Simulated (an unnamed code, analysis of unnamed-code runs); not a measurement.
# Y4S3N2 (C2/m), V_S hop (3.9 Å): attempt frequency at charge +2

Aim: the prefactor of a hop in Y4S3N2 (C2/m) (V_S hop (3.9 Å), charge +2) from the modes of the moving atom at the start and at the top of a path found beforehand. Model: a cell of 54 host atoms with 1 S taken out.

Method: plane-wave PAW DFT, PBEsol; finite-difference force constants of the moving atom alone, in the unnamed code.

## Step 1: The structure

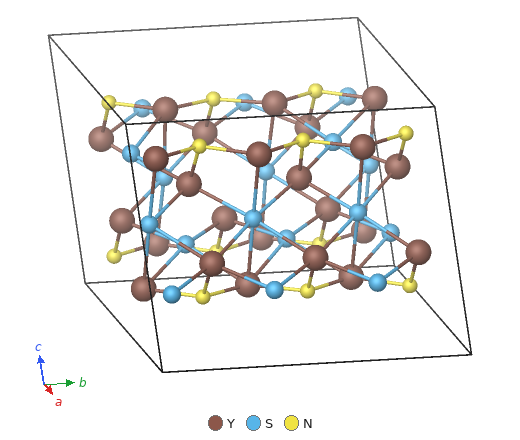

The cell as given, slightly off an axis (yttrium brown, sulfur blue, nitrogen yellow).

The cell holds 53 atoms: 24 Y, 17 S and 12 N. Cell: a = 12.778 Å, b = 11.374 Å, c = 9.763 Å, α = 90.0°, β = 128.5°, γ = 90.0°. It derives from Y4S3N2 (space group C2/m). Nearest the centre at fractional (0.250, 0.583, 1.000): S46 at 1.86 Å, Y40 at 2.20 Å, Y25 at 2.22 Å, S29 at 3.24 Å, S48 at 3.27 Å, S44 at 3.29 Å, S28 at 3.31 Å, Y42 at 3.39 Å. The cell carries charge +2.

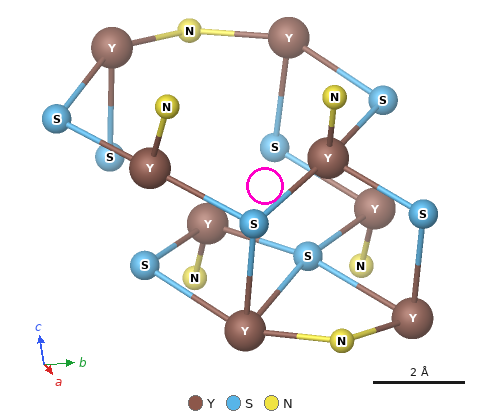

The atoms within 5 Å of the centre. A ring marks the middle of the ideal hop wherever no atom is near it.

As a file:

```xyz
53
Lattice="12.7781 0.0000 -0.0248 0.0000 11.3745 0.0000 -6.0606 0.0000 7.6537" Properties=species:S:1:pos:R:3 pbc="T T T"
Y    -0.6651    1.8645    5.0029
Y     5.7842   -0.0039    4.9593
Y     0.9185   -0.0088    2.7111
Y     7.3828    1.8718    2.6922
Y     4.6803   -0.0083    1.1595
Y    11.0609    1.8841    1.0576
Y    -4.3745    1.8966    6.5728
Y     2.0612   -0.0050    6.5142
S     0.0078   -0.0050    0.0199
S     6.4241    1.8403    0.0077
S    -2.5348   -0.0050    6.0567
S     3.8700    1.8929    5.9578
S     2.8719    1.9637    1.7174
S     9.2474   -0.0062    1.6301
N    -0.3876    1.8760    2.7768
N     6.0801   -0.0067    2.7547
N     0.6417   -0.0055    4.9109
N     7.0626    1.9010    4.8889
Y    -0.6142    5.6834    4.9539
Y     5.7472    3.7589    4.9139
Y     0.8789    3.6683    2.7412
Y     7.3396    5.6788    2.6225
Y     4.8399    3.6520    0.9927
Y    11.1315    5.6805    1.0888
Y    -4.4606    5.6839    6.4226
Y     2.0460    3.7803    6.5264
S     0.0355    3.8066    0.0068
S     6.3603    5.6802   -0.0138
S    -2.5407    3.8257    6.0614
S     3.8378    5.6810    5.8982
S     9.2600    3.8003    1.6252
N    -0.2275    5.6802    2.7351
N     6.0499    3.7755    2.7082
N     0.6276    3.7556    4.9265
N     7.0125    5.6810    4.8137
Y    -0.6639    9.5010    5.0025
Y     5.7473    7.6068    4.9141
Y     0.8784    7.6901    2.7403
Y     7.3828    9.4866    2.6929
Y     4.8414    7.7063    0.9927
Y    11.0602    9.4767    1.0563
Y    -4.3746    9.4698    6.5733
Y     2.0463    7.5850    6.5274
S     0.0350    7.5565    0.0072
S     6.4237    9.5212    0.0071
S    -2.5401    7.5399    6.0585
S     3.8711    9.4699    5.9609
S     2.8723    9.3959    1.7163
S     9.2598    7.5620    1.6258
N    -0.3877    9.4840    2.7759
N     6.0510    7.5863    2.7089
N     0.6301    7.6075    4.9263
N     7.0626    9.4624    4.8896
```

The cell's shortest repeat is 9.8 Å.

## Step 2: Vibrations of the moving atom at the start point

Harmonic transition-state theory takes the prefactor from the modes at the minimum and at the top. Only the moving atom is displaced, by 0.02 Å, which takes six displaced runs and a reference; the host's atoms are held.

File qp2.start.modes/input.yaml:

```yaml
crystal:
  lattice:
    - [12.77813411, 0.0, -0.02476517]
    - [0.0, 11.37446657, 0.0]
    - [-6.06062451, 0.0, 7.65368011]
  atoms:
    - { symbol: "Y", position: [0.25837436, 0.1639154, 0.65449289] }
    - { symbol: "Y", position: [0.76115411, -0.000346, 0.65042389] }
    - { symbol: "Y", position: [0.24025834, -0.00076975, 0.35500388] }
    - { symbol: "Y", position: [0.74574836, 0.1645574, 0.35416409] }
    - { symbol: "Y", position: [0.43880693, -0.00072784, 0.15292016] }
    - { symbol: "Y", position: [0.93258043, 0.16564082, 0.14119802] }
    - { symbol: "Y", position: [0.06507255, 0.16674453, 0.85898661] }
    - { symbol: "Y", position: [0.56585695, -0.00044242, 0.85295236] }
    - { symbol: S, position: [0.00184642, -0.00044294, 0.00259989] }
    - { symbol: S, position: [0.50399024, 0.16179568, 0.00263869] }
    - { symbol: S, position: [0.1772353, -0.00044179, 0.79191531] }
    - { symbol: S, position: [0.67310182, 0.16641408, 0.78060234] }
    - { symbol: S, position: [0.33169138, 0.17263708, 0.2254635] }
    - { symbol: S, position: [0.82597644, -0.00054088, 0.2156537] }
    - { symbol: "N", position: [0.14196535, 0.16492854, 0.36326452] }
    - { symbol: "N", position: [0.64751879, -0.00059123, 0.36200721] }
    - { symbol: "N", position: [0.35509086, -0.00048606, 0.64279123] }
    - { symbol: "N", position: [0.85699262, 0.16712877, 0.64154259] }
    - { symbol: "Y", position: [0.25932375, 0.49965922, 0.64809194] }
    - { symbol: "Y", position: [0.75544313, 0.33046649, 0.64447283] }
    - { symbol: "Y", position: [0.23901687, 0.32250603, 0.35892697] }
    - { symbol: "Y", position: [0.73803568, 0.49926221, 0.34503262] }
    - { symbol: "Y", position: [0.44095749, 0.32107048, 0.13112754] }
    - { symbol: "Y", position: [0.94004959, 0.49940426, 0.14530212] }
    - { symbol: "Y", position: [0.04900546, 0.49971045, 0.8393161] }
    - { symbol: "Y", position: [0.56542555, 0.33235264, 0.85454637] }
    - { symbol: S, position: [0.00320832, 0.3346599, 0.0009002] }
    - { symbol: S, position: [0.4976558, 0.49938515, -0.00019018] }
    - { symbol: S, position: [0.17706213, 0.33634428, 0.79252725] }
    - { symbol: S, position: [0.66687888, 0.49945298, 0.77279553] }
    - { symbol: S, position: [0.82665146, 0.33410847, 0.21501262] }
    - { symbol: "N", position: [0.15192315, 0.49938451, 0.35784828] }
    - { symbol: "N", position: [0.64227165, 0.33192735, 0.35592629] }
    - { symbol: "N", position: [0.35495811, 0.33017399, 0.64482822] }
    - { symbol: "N", position: [0.84839413, 0.49944762, 0.63168136] }
    - { symbol: "Y", position: [0.25844359, 0.83529426, 0.65444369] }
    - { symbol: "Y", position: [0.75546409, 0.66875676, 0.64450393] }
    - { symbol: "Y", position: [0.23892346, 0.67608114, 0.35880787] }
    - { symbol: "Y", position: [0.74579051, 0.83402737, 0.35425659] }
    - { symbol: "Y", position: [0.44108252, 0.67751294, 0.13113559] }
    - { symbol: "Y", position: [0.93245113, 0.83315202, 0.14103314] }
    - { symbol: "Y", position: [0.0650917, 0.83255121, 0.85905017] }
    - { symbol: "Y", position: [0.56551481, 0.66684724, 0.85467989] }
    - { symbol: S, position: [0.00319155, 0.6643399, 0.00094835] }
    - { symbol: S, position: [0.50392032, 0.83706492, 0.00255185] }
    - { symbol: S, position: [0.17692671, 0.66287779, 0.79215036] }
    - { symbol: S, position: [0.67337866, 0.83255344, 0.781006] }
    - { symbol: S, position: [0.33164704, 0.82604916, 0.2253185] }
    - { symbol: S, position: [0.82668314, 0.66482203, 0.21509672] }
    - { symbol: "N", position: [0.14189806, 0.83379962, 0.36314223] }
    - { symbol: "N", position: [0.64239577, 0.66696095, 0.35600875] }
    - { symbol: "N", position: [0.3551361, 0.66882301, 0.64480496] }
    - { symbol: "N", position: [0.85702724, 0.83189407, 0.64162392] }
  symmetry: { detect: false }
total_charge: 2
basis:
  ecutwfc: 420
  xc_grid: 2
hamiltonian:
  xc: pbesol
kpoints:
  mp_grid: { grid: [1, 1, 1], shift: [0.25, 0.25, 0.25] }
scf:
  occupations: { method: fixed }
  max_iter: 100
phonons:
  supercell: [1, 1, 1]
  displaced_sites: [45]
  amplitude: 0.02
```

The run is started by

```bash
$ dft run input.yaml --threads 32 --pin off --max-ram 84787MiB --backend cuda --events-out ev --progress --plain --runs-dir out --max-vram 78GiB
```

Numbers of over 12 decimals in the logs are rounded to 6 here.

Output:

```text
Engine: dft, aarch64-unknown-linux-gnu
[...]
Pseudopotential: Y, paw, valence charge 11, recommended cutoff 420 eV (normal), Y.paw
Pseudopotential: S, paw, valence charge 6, recommended cutoff 420 eV (normal), S.paw
Pseudopotential: N, paw, valence charge 5, recommended cutoff 420 eV (normal), N.paw
Functional definition: PBEsol
[...]
Crystal: 53 atoms, lattice volume = 1110.713 Å³
Basis set: ecut = 420 eV, 21699 PW (Γ), exchange–correlation on 180×160×144 points (8 copies of the dense FFT grid, shifted against one another)
Bands: 265, of which v1, the nominal top of the filled ones, is band 212 counted from 1 (211 counted from 0)
[...]
k-points: 1
[...]
Functional: x = pbesol(κ = 0.804, μ = 0.123457), c = pbesol(β = 0.046)
[...]
SCF iter   2: F=—  HF=-110789.962172 eV  |F-HF|=—  |Δ(HF+E_count)|=   3.14e-1  Δρ=2.45e-3  dr2=1.89e-1  ethr=3.00e-4  ⟨swp⟩=3.0  Hψ=393  notcnv=0  defer=51
[...]
SCF 1 converged in 15 iterations: F = -110789.919700 eV  dr2 = 1.90e-10
[...]
SCF iter   2: F=—  HF=-110789.917700 eV  |F-HF|=—  |Δ(HF+E_count)|=   1.48e-4  Δρ=8.31e-5  dr2=1.10e-4  ethr=8.51e-8  ⟨swp⟩=2.0  Hψ=369  notcnv=0  defer=49
[...]
SCF iter   9: F=-110789.918120 eV  HF=-110789.918120 eV  |F-HF|=8.73e-11  |Δ(HF+E_count)|=  1.02e-10  Δρ=6.70e-8  dr2=7.25e-11  ethr=1.00e-12  ⟨swp⟩=3.0  Hψ=822  notcnv=0
SCF 2 converged in 9 iterations: F = -110789.918120 eV  dr2 = 7.25e-11
[...]
SCF 6 converged in 10 iterations: F = -110789.918999 eV  dr2 = 3.72e-11
[...]
SCF 7 converged in 6 iterations: F = -110789.919116 eV  dr2 = 6.28e-11
SCF converged after 15 iterations
[...]
--- Band table (eV) ---
[...]
--- Phonons: 6 displaced members + reference (amplitude 0.02 Å, Σ member SCF iterations 47) ---
  symmetry images taken by strict's conditions (phonons.symmetry_images: auto; settled by no image being taken that strict refuses)
  force constants formed among 1 of 53 sites (S 45); the other 52 at rest. The modes move the named sites alone.
  the frequencies, the zero-point energy and the sums are of the block with the acoustic sum rule laid on its rows. Row sums over every site: 1.4e-4 eV/Å² at the most
  transpose residual: 1.2e-3 eV/Å²
  largest component of a force at the reference: 2.6e-3 eV/Å on a named site, 8.6e-3 eV/Å on a site at rest
  frequencies among the named sites at Γ of the cell (cm⁻¹): 154.36 250.21 261.67
  unstable modes among the named sites: 0
  frequencies as built, with no sum rule (cm⁻¹): 154.36 250.20 261.67
  zero-point energy: 0.041302 eV/cell   skipped modes (ω ≤ 0): 0
  not written: the harmonic force-constant file, the file of eigenvectors (these modes' are written with the force constants), the density of states and the dispersion, which are of every site
[...]
```

Run time: 3.8 s. Hardware: 1 × NVIDIA GB200 with 32 threads of Arm Neoverse V2, shared host; peak memory 1.9 GiB; 12 s of CPU time.

Reading the cycles: dr2 is the Hartree energy of the density residual (eV), the measure of convergence; HF is the Harris–Foulkes estimate of the energy, which meets the free energy F at convergence.

This step gave:

| Property | Result |
| --- | --- |
| free energy | -110789.9197 eV |
| frequencies of moving atom | 154.4, 250.2, 261.7 cm⁻¹ (negative: imaginary) |

The three modes are 154, 250 and 262 cm⁻¹: all real, a minimum for this atom with the others held.

## Step 3: Vibrations of the moving atom at the top of the path

The same at the top, where the mode along the path should be imaginary.

File qp2.top.modes/input.yaml:

```yaml
crystal:
  lattice:
    - [12.77813411, 0.0, -0.02476517]
    - [0.0, 11.37446657, 0.0]
    - [-6.06062451, 0.0, 7.65368011]
  atoms:
    - { symbol: "Y", position: [0.2584369, 0.16384831, 0.65115753] }
    - { symbol: "Y", position: [0.76300394, -0.00283659, 0.65260159] }
    - { symbol: "Y", position: [0.24186111, 0.00091714, 0.34954809] }
    - { symbol: "Y", position: [0.73769247, 0.16733227, 0.34840337] }
    - { symbol: "Y", position: [0.44036277, 0.00735023, 0.15239616] }
    - { symbol: "Y", position: [0.93246359, 0.16120402, 0.14597558] }
    - { symbol: "Y", position: [0.06033909, 0.15723173, 0.848781] }
    - { symbol: "Y", position: [0.56777035, 0.00350312, 0.85456564] }
    - { symbol: S, position: [0.00247056, -0.00476404, 0.00199709] }
    - { symbol: S, position: [0.49796242, 0.16949793, -0.00112472] }
    - { symbol: S, position: [0.17749717, -0.01539169, 0.79232992] }
    - { symbol: S, position: [0.67399106, 0.16641631, 0.7822521] }
    - { symbol: S, position: [0.32309368, 0.1799797, 0.20884615] }
    - { symbol: S, position: [0.82625572, -0.0016142, 0.21843] }
    - { symbol: "N", position: [0.14284384, 0.16474237, 0.3620283] }
    - { symbol: "N", position: [0.64962075, -0.00300181, 0.36440574] }
    - { symbol: "N", position: [0.35729996, 0.00012019, 0.63877049] }
    - { symbol: "N", position: [0.85121568, 0.16760417, 0.63664609] }
    - { symbol: "Y", position: [0.26121924, 0.49299365, 0.64702926] }
    - { symbol: "Y", position: [0.74051593, 0.32819165, 0.63278582] }
    - { symbol: "Y", position: [0.23715457, 0.32258307, 0.35321127] }
    - { symbol: "Y", position: [0.73848114, 0.49808252, 0.34696211] }
    - { symbol: "Y", position: [0.4259518, 0.34234458, 0.11721039] }
    - { symbol: "Y", position: [0.93822717, 0.49564481, 0.14946315] }
    - { symbol: "Y", position: [0.03595634, 0.47024959, 0.84363025] }
    - { symbol: "Y", position: [0.56696783, 0.33421832, 0.85723615] }
    - { symbol: S, position: [-0.00861504, 0.32097162, -0.00080779] }
    - { symbol: S, position: [0.50522301, 0.50629077, -0.00261474] }
    - { symbol: S, position: [0.15707647, 0.32572557, 0.75923335] }
    - { symbol: S, position: [0.66423096, 0.50089281, 0.77170453] }
    - { symbol: S, position: [0.82520532, 0.33011915, 0.2172198] }
    - { symbol: "N", position: [0.15077858, 0.49650108, 0.35801158] }
    - { symbol: "N", position: [0.62891369, 0.334484, 0.34536306] }
    - { symbol: "N", position: [0.35546254, 0.33035101, 0.64186659] }
    - { symbol: "N", position: [0.83869237, 0.49464427, 0.62778243] }
    - { symbol: "Y", position: [0.26307228, 0.84196961, 0.64714591] }
    - { symbol: "Y", position: [0.76175765, 0.66662401, 0.65385479] }
    - { symbol: "Y", position: [0.23888022, 0.6718565, 0.35239121] }
    - { symbol: "Y", position: [0.76018258, 0.83629694, 0.36831297] }
    - { symbol: "Y", position: [0.46443479, 0.69442553, 0.15674537] }
    - { symbol: "Y", position: [0.93323811, 0.83051308, 0.14363487] }
    - { symbol: "Y", position: [0.07493637, 0.82172976, 0.88446619] }
    - { symbol: "Y", position: [0.56194108, 0.66905506, 0.85107056] }
    - { symbol: S, position: [-0.00639896, 0.65880057, 0.0031526] }
    - { symbol: S, position: [0.50907336, 0.84373135, 0.00144142] }
    - { symbol: S, position: [0.24891578, 0.58448294, 1.00192508] }
    - { symbol: S, position: [0.67489884, 0.83464303, 0.7833627] }
    - { symbol: S, position: [0.34466729, 0.83995609, 0.24350514] }
    - { symbol: S, position: [0.83639703, 0.6636532, 0.22974157] }
    - { symbol: "N", position: [0.14489126, 0.83439737, 0.35866819] }
    - { symbol: "N", position: [0.6615574, 0.66994526, 0.37288988] }
    - { symbol: "N", position: [0.34957998, 0.66814814, 0.64200488] }
    - { symbol: "N", position: [0.87178356, 0.8298515, 0.65578037] }
  symmetry: { detect: false }
total_charge: 2
basis:
  ecutwfc: 420
  xc_grid: 2
hamiltonian:
  xc: pbesol
kpoints:
  mp_grid: { grid: [1, 1, 1], shift: [0.25, 0.25, 0.25] }
scf:
  occupations: { method: fixed }
  max_iter: 100
phonons:
  supercell: [1, 1, 1]
  displaced_sites: [45]
  amplitude: 0.02
```

Output:

```text
[...]
Crystal: 53 atoms, lattice volume = 1110.713 Å³
Basis set: ecut = 420 eV, 21699 PW (Γ), exchange–correlation on 180×160×144 points (8 copies of the dense FFT grid, shifted against one another)
Bands: 265, of which v1, the nominal top of the filled ones, is band 212 counted from 1 (211 counted from 0)
[...]
k-points: 1
[...]
SCF iter   2: F=—  HF=-110788.392731 eV  |F-HF|=—  |Δ(HF+E_count)|=   2.33e-1  Δρ=2.21e-3  dr2=1.16e-1  ethr=1.99e-4  ⟨swp⟩=2.0  Hψ=394  notcnv=0  defer=51
[...]
SCF 1 converged in 14 iterations: F = -110788.367360 eV  dr2 = 8.04e-10
[...]
SCF iter   2: F=—  HF=-110788.364902 eV  |F-HF|=—  |Δ(HF+E_count)|=   2.99e-4  Δρ=9.14e-5  dr2=1.03e-4  ethr=1.25e-7  ⟨swp⟩=2.0  Hψ=372  notcnv=0  defer=49
[...]
SCF iter  10: F=-110788.365224 eV  HF=-110788.365224 eV  |F-HF|=4.37e-11  |Δ(HF+E_count)|=  1.46e-11  Δρ=3.69e-8  dr2=2.28e-11  ethr=1.00e-12  ⟨swp⟩=4.0  Hψ=697  notcnv=0
[...]
SCF 3 converged in 6 iterations: F = -110788.364777 eV  dr2 = 5.25e-11
[...]
SCF 6 converged in 11 iterations: F = -110788.366659 eV  dr2 = 3.63e-11
[...]
SCF 7 converged in 7 iterations: F = -110788.366701 eV  dr2 = 2.50e-11
SCF converged after 14 iterations
[...]
--- Band table (eV) ---
[...]
transpose residual: 1.4e-3 eV/Å²
[...]
frequencies among the named sites at Γ of the cell (cm⁻¹): -117.92 120.64 426.49
  unstable modes among the named sites: 1
  frequencies as built, with no sum rule (cm⁻¹): -117.92 120.64 426.49
  zero-point energy: 0.033917 eV/cell   skipped modes (ω ≤ 0): 1, of them read as no rigid motion or as one in doubt: 1 (1.000e0 modes/cell left out, lowest -117.92 cm⁻¹)
[...]
```

Elapsed: 3.8 s, on 1 × NVIDIA GB200 with 32 threads; peak memory 1.8 GiB.

Read from the output:

```yaml
free_energy: -110788.3674 eV
frequencies_of_moving_atom: -117.9, 120.6, 426.5 cm⁻¹ (negative: imaginary)
```

The three modes are 118i, 121 and 426 cm⁻¹: one imaginary, a saddle of first order for this atom with the others held.

## Step 4: Attempt frequency and hop rate

Analysis of the runs above: harmonic transition-state theory from the moving atom's modes alone (Vineyard), PBEsol.

It gives:

```
attempt frequency : 5.889 THz
```

The hop rate by temperature:

```csv
temperature (K),hop rate (1/s)
200,4.5e-27
300,4.9e-14
400,1.6e-7
600,0.538
800,979
1000,88428
```

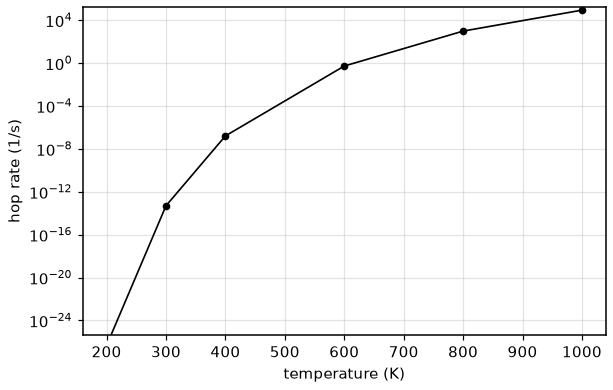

Hop rate, plotted against temperature.

## Step 5: What came out

| Quantity | Value |
| --- | --- |
| attempt frequency (attempt frequency and hop rate) | 5.89 THz |

In words: The attempt frequency, the product of the three frequencies at the start over that of the two real ones at the top (Vineyard), is 5.9 THz. With the barrier of 1.55 eV it gives 5.4e-01 hops a second at 600 K along this one path; equivalent neighbouring sites multiply that. The host's atoms were held, though they move along the path too, so the prefactor is rough. Limits: one k-point off the zone centre stands for the whole zone.

[Logs are printed without paths, hosts, clocks, repeated set-up lines and the standing remarks that a program may print on its own settings, such as how far it seeks lower states.]

[Hosts, paths, dates, database ids (printed as entryN), source tags and the programs' standing remarks are cut or masked in the printed files.]
